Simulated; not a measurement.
# CH₄BBrO: one molecule under many settings, part 2 of 2

Gaussian basis; the settings change from run to run. Earlier steps stand in the parts before.

## Step 7: CAM-B3LYP/aug-cc-pVTZ

in.yaml

```yaml
crystal:
  periodic: [false, false, false]
  atoms:
    - {symbol: C, position_ang: [0.352647, 1.071593, 0.178455]}
    - {symbol: O, position_ang: [0.235441, -0.080788, -0.638582]}
    - {symbol: B, position_ang: [-0.362767, -1.188996, -0.208563]}
    - {symbol: Br, position_ang: [-0.463016, -2.687398, -1.403472]}
    - {symbol: H, position_ang: [-0.149417, 1.902467, -0.319030]}
    - {symbol: H, position_ang: [-0.093317, 0.909431, 1.162744]}
    - {symbol: H, position_ang: [1.410912, 1.311091, 0.290415]}
    - {symbol: H, position_ang: [-0.838482, -1.294498, 0.882232]}
basis:
  gaussian: {orbitals: aug-cc-pVTZ}
hamiltonian: {xc: {name: CAM-B3LYP}}
output: {forces: true}
```

Started as:

```
$ dft run in.yaml --threads 2 --pin off --events-out ev --progress --plain --max-ram 32768MiB --backend cpu
```

Log (excerpt; [...] marks lines left out):

```text
Functional definition: CAM-B3LYP
  name "CAM-B3LYP"
  cite "Yanai, Tew & Handy, Chem. Phys. Lett. 393, 51 (2004) doi:10.1016/j.cplett.2004.06.011"
  cite "Iikura, Tsuneda, Yanai & Hirao, J. Chem. Phys. 115, 3540 (2001) doi:10.1063/1.1383587"
  cite "Becke, Phys. Rev. A 38, 3098 (1988) doi:10.1103/PhysRevA.38.3098"
  cite "Lee, Yang & Parr, Phys. Rev. B 37, 785 (1988) doi:10.1103/PhysRevB.37.785"
  cite "Vosko, Wilk & Nusair, Can. J. Phys. 58, 1200 (1980) doi:10.1139/p80-159"
[...]
  # Exact exchange under (alpha + beta erf(omega r))/r, Becke's under what is left of 1/r.
[...]
1369 factors; their error is unknown
472 factors; integrals over basis functions are off by at most 2.8e-5 eV
[...]
mean field -73878.23611424 eV, -2714.9751007312 hartree, gradient 2.1e-5 eV, S^2 0.000000; 0 other end points of the search recorded, 0 dependent functions left out
[...]
reference -73878.23625462 eV, -2714.9751058903 hartree; 29, 29 occupied and 260, 260 virtual orbitals, 1369 factors
Total energy: -73878.23625462 eV, -2714.9751058903 hartree
Atom 0 at     0.352647     1.071593     0.178455 Å, force     0.053548     0.265475     0.120550 eV/Å
Atom 1 at     0.235441    -0.080788    -0.638582 Å, force    -0.090705    -0.192827     0.040921 eV/Å
Atom 2 at    -0.362767    -1.188996    -0.208563 Å, force    -0.019551     0.036032     0.084145 eV/Å
Atom 3 at    -0.463016    -2.687398    -1.403472 Å, force    -0.008069    -0.054223    -0.032492 eV/Å
Atom 4 at    -0.149417     1.902467    -0.319030 Å, force     0.049049    -0.079196     0.050910 eV/Å
Atom 5 at    -0.093317     0.909431     1.162744 Å, force     0.045475     0.014561    -0.103068 eV/Å
Atom 6 at     1.410912     1.311091     0.290415 Å, force    -0.103541    -0.021857    -0.008224 eV/Å
Atom 7 at    -0.838482    -1.294498     0.882232 Å, force     0.073796     0.032034    -0.152741 eV/Å
Dipole moment:     0.052058     0.504071     0.355540 e Å
```

Wall time 28 s (2 threads, shared host); peak memory 1.2 GiB.

Largest force 0.296 eV/Å, dipole 2.97 D.

## Step 8: rPW86-PBE/aug-pcseg-2

Options: a point charge of 1.00 e beside it, D3(BJ) dispersion.

in.yaml: that of step 7 with these lines changed.

```diff
@@ -12,4 +12,4 @@
 basis:
-  gaussian: {orbitals: aug-cc-pVTZ}
-hamiltonian: {xc: {name: CAM-B3LYP}}
+  gaussian: {orbitals: aug-pcseg-2, point_charges: [{charge: 1.00, position_ang: [4.814, -0.676, -0.344]}]}
+hamiltonian: {xc: {name: rPW86-PBE}, dispersion: d3bj}
 output: {forces: true}
```

The command is unchanged.

Log (excerpt; [...] marks lines left out):

```text
Functional definition: rPW86-PBE
  name "rPW86-PBE"
  cite "Murray, Lee & Langreth, J. Chem. Theory Comput. 5, 2754 (2009) doi:10.1021/ct900365q"
  cite "Perdew, Burke & Ernzerhof, Phys. Rev. Lett. 77, 3865 (1996) doi:10.1103/PhysRevLett.77.3865"
  parent pbe
[...]
1267 factors; their error is unknown
[...]
mean field -73907.52028988 eV, -2716.0512743366 hartree, gradient 1.3e-5 eV, S^2 0.000000; 0 other end points of the search recorded, 0 dependent functions left out
[...]
reference -73907.52043411 eV, -2716.0512796367 hartree; 29, 29 occupied and 260, 260 virtual orbitals, 1267 factors
Total energy: -73907.65437300 eV, -2716.0562018003 hartree
Atom 0 at     0.352647     1.071593     0.178455 Å, force    -0.157224     0.563550     0.371178 eV/Å
Atom 1 at     0.235441    -0.080788    -0.638582 Å, force     0.487864    -0.004000    -0.643526 eV/Å
Atom 2 at    -0.362767    -1.188996    -0.208563 Å, force    -0.526271    -0.531330     0.411086 eV/Å
Atom 3 at    -0.463016    -2.687398    -1.403472 Å, force     0.055224    -0.270810    -0.192405 eV/Å
Atom 4 at    -0.149417     1.902467    -0.319030 Å, force     0.005350     0.095032    -0.005372 eV/Å
Atom 5 at    -0.093317     0.909431     1.162744 Å, force    -0.017224     0.031041     0.090894 eV/Å
Atom 6 at     1.410912     1.311091     0.290415 Å, force     0.158497     0.124900     0.044786 eV/Å
Atom 7 at    -0.838482    -1.294498     0.882232 Å, force     0.043711     0.032868    -0.029507 eV/Å
Dipole moment:    -0.182385     0.432162     0.291328 e Å
```

Wall time 22 s (2 threads, shared host); peak memory 0.47 GiB.

Largest force 0.853 eV/Å, dipole 2.65 D.

## Step 9: CCSD(T)/STO-3G

This run has relativity set to none, 4 DIIS vectors.

in.yaml: that of step 8 with these lines changed.

```diff
@@ -12,4 +12,4 @@
 basis:
-  gaussian: {orbitals: aug-pcseg-2, point_charges: [{charge: 1.00, position_ang: [4.814, -0.676, -0.344]}]}
-hamiltonian: {xc: {name: rPW86-PBE}, dispersion: d3bj}
-output: {forces: true}
+  gaussian: {orbitals: STO-3G}
+hamiltonian: {xc: {name: HF}, pseudopotentials: {relativity: none}}
+correlation: {method: ccsd_t, diis_vectors: 4}
```

The command is unchanged.

Log (excerpt; [...] marks lines left out):

```text
Functional definition: HF
  name "HF"
  cite "Fock, Z. Phys. 61, 126 (1930) doi:10.1007/BF01340294"
  parent pbe
[...]
444 factors; integrals over basis functions are off by at most 7.4e-5 eV
[...]
mean field -73000.22243254 eV, -2682.7086930678 hartree, gradient 1.1e-6 eV, S^2 0.000000; 0 other end points of the search recorded, 0 dependent functions left out
12 core orbitals not correlated: weight in the atoms' cores, before any rotation towards them, 1.000 or more for the frozen orbitals, at most 0.000 for the correlated occupied ones
reference -73000.22243254 eV, -2682.7086930678 hartree; 17, 17 occupied and 8, 8 virtual orbitals, 444 factors
second order -3.88492768 eV of doubles, -0.00000000 eV of singles
cycle   1  -4.45541238 eV  change   -5.7e-1 eV  update   9.1e-2
[...]
cycle  10  -4.87872590 eV  change   -1.3e-5 eV  update   5.1e-6
perturbative correction -0.13250874 eV, -0.0048696062 hartree
Total energy: -73005.23366718 eV, -2682.8928525441 hartree
```

Run time: 0.92 s. Hardware: 2 threads, shared host.

T1 0.013.

## Step 10: B3LYP5/6-31G

Set apart from the defaults: unrestricted orbitals, atoms shaken by 0.03 Å.

in.yaml

```yaml
crystal:
  periodic: [false, false, false]
  atoms:
    - {symbol: C, position_ang: [0.353597, 1.082272, 0.150868]}
    - {symbol: O, position_ang: [0.236707, -0.079667, -0.631565]}
    - {symbol: B, position_ang: [-0.365299, -1.204641, -0.221584]}
    - {symbol: Br, position_ang: [-0.444910, -2.693573, -1.377517]}
    - {symbol: H, position_ang: [-0.160023, 1.887804, -0.352950]}
    - {symbol: H, position_ang: [-0.095581, 0.953251, 1.077767]}
    - {symbol: H, position_ang: [1.408480, 1.359205, 0.329676]}
    - {symbol: H, position_ang: [-0.836570, -1.335804, 0.871062]}
basis:
  gaussian: {orbitals: 6-31G}
magnetization: {spin_polarized: true, initial_magnetization: 0}
hamiltonian: {xc: {name: B3LYP5}}
output: {forces: true}
```

The command is unchanged.

Log (excerpt; [...] marks lines left out):

```text
Functional definition: B3LYP5
  name "B3LYP5"
  cite "Stephens, Devlin, Chabalowski & Frisch, J. Phys. Chem. 98, 11623 (1994) doi:10.1021/j100096a001"
  cite "Becke, Phys. Rev. A 38, 3098 (1988) doi:10.1103/PhysRevA.38.3098"
  cite "Lee, Yang & Parr, Phys. Rev. B 37, 785 (1988) doi:10.1103/PhysRevB.37.785"
  cite "Vosko, Wilk & Nusair, Can. J. Phys. 58, 1200 (1980) doi:10.1139/p80-159"
[...]
715 factors; integrals over basis functions are off by at most 3.2e-4 eV
[...]
mean field -73857.07448606 eV, -2714.1974252396 hartree, gradient 3.6e-5 eV, S^2 0.000000; 0 other end points of the search recorded, 0 dependent functions left out
[...]
reference -73857.07468772 eV, -2714.1974326505 hartree; 29, 29 occupied and 35, 35 virtual orbitals, 715 factors
Total energy: -73857.07468772 eV, -2714.1974326505 hartree
Atom 0 at     0.353597     1.082272     0.150868 Å, force     1.205245     1.531674    -0.500497 eV/Å
Atom 1 at     0.236707    -0.079667    -0.631565 Å, force     0.294195    -0.727668    -0.934256 eV/Å
Atom 2 at    -0.365299    -1.204641    -0.221584 Å, force    -0.186975     0.233724     1.103280 eV/Å
Atom 3 at    -0.444910    -2.693573    -1.377517 Å, force    -0.076069    -1.100105    -0.912133 eV/Å
Atom 4 at    -0.160023     1.887804    -0.352950 Å, force    -0.007352     0.439526    -0.326603 eV/Å
Atom 5 at    -0.095581     0.953251     1.077767 Å, force    -0.991176    -0.313789     2.114422 eV/Å
Atom 6 at     1.408480     1.359205     0.329676 Å, force    -0.282849    -0.213020    -0.395354 eV/Å
Atom 7 at    -0.836570    -1.335804     0.871062 Å, force     0.044982     0.149658    -0.148859 eV/Å
Dipole moment:     0.027195     0.548608     0.416398 e Å
```

It took 5.5 s on 2 threads, shared host.

Largest force 2.356 eV/Å, dipole 3.31 D, ⟨S²⟩ 0.000.

## Step 11: The runs in one table

```csv
level,charge,multiplicity,geometry,functions,energy (eV),time
wB97M-V/aug-pcseg-2,1,2,shaken,289,-73857.971,4.3 min
wPBEh/STO-3G,0,1,"scaled, point charge",37,-73048.183,0.66 s
LC-wPBE/cc-pVTZ,0,1,scaled,189,-73862.719,5.5 s
wPBEh/aug-pcseg-2,0,1,shaken,289,-73862.543,19 s
B97M-V/cc-pVTZ-DK,-1,2,scaled,189,-74728.302,47 s
CAM-B3LYP/aug-cc-pVTZ,0,1,relaxed,289,-73878.236,28 s
rPW86-PBE/aug-pcseg-2,0,1,"relaxed, point charge",289,-73907.654,22 s
CCSD(T)/STO-3G,0,1,relaxed,37,-73005.234,0.92 s
B3LYP5/6-31G,0,1,shaken,64,-73857.075,5.5 s
```

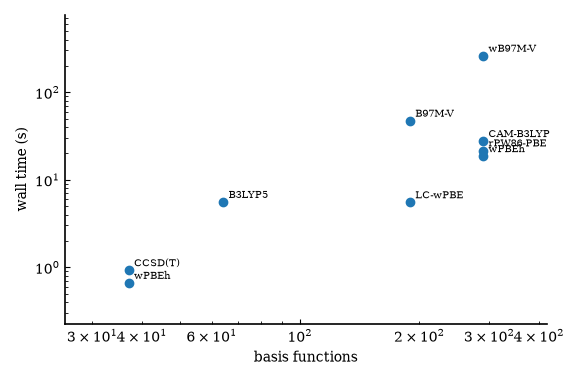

Wall time against the number of basis functions (shared host).

## Step 12: What came out

This closing draws on all 2 parts.

| quantity | value |
| --- | --- |
| runs | 9 |
| quickest | wPBEh/STO-3G, 0.66 s |
| slowest | wB97M-V/aug-pcseg-2, 4.3 min |
| spread of total energies, same state and geometry | 873.0 eV |

**Reading.** Run time spans a factor of 394, from wPBEh/STO-3G to wB97M-V/aug-pcseg-2. The jobs differ in tasks and options as well as level. The totals spread over 873 eV; they can't be compared across methods or bases. At the PBE0-D4/def2-TZVP geometry and in the same state, runs without warnings or point charges leave forces up to 0.30 eV/Å (CAM-B3LYP/aug-cc-pVTZ), against 7.7 eV/Å where the atoms were moved.
